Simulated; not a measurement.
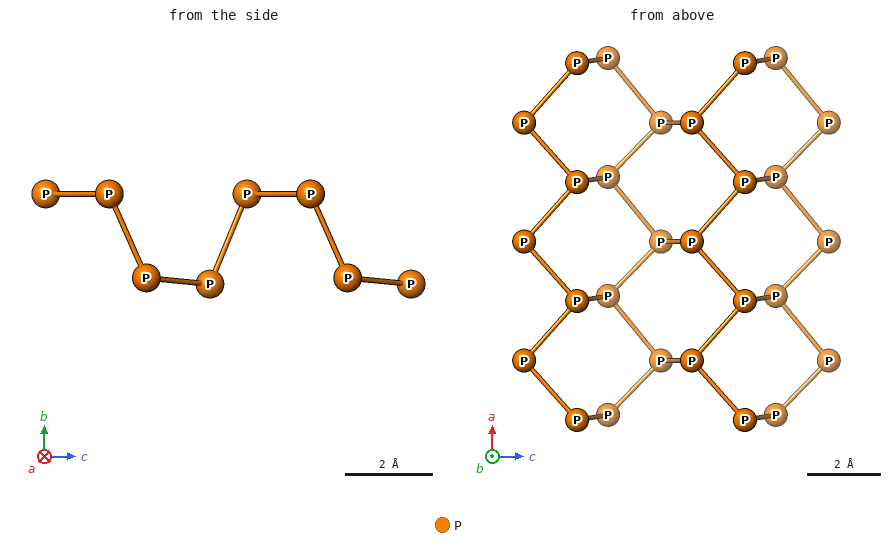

A ball-and-stick picture of a periodic sheet, seen from the side and from above. The surface normal points up in side views; the vacuum is left out. 3×2 cells are drawn in the plane, with atoms at the edges repeated.

The cell holds 4 P.

What is the slab's thickness, atom centre to atom centre?

About 2.1 Å from the lowest to the highest atom.

How are the atomic planes stacked?

Two planes: P / P.

What is bonded to what?

P bonds to three P in a trigonal pyramidal arrangement at about 2.1 to 2.3 Å. The bonds build P layers parallel to the surface.

Source of the structure: a structure listed in the Materials Project. The cell was then strained or its atoms displaced on purpose. The program was used for an electronic-structure calculation on it.

At this level of theory the run's own cell isn't at rest (forces up to 2.5 eV/Å), so its distances can differ from those at equilibrium, the more so the softer the solid.

Cost: the r2SCAN single point behind this (4 atoms in its input) took 47 s of wall time on one thread of Arm Neoverse V2, with a peak memory of 1.4 GiB. The host was shared with other jobs. The program was a development build.
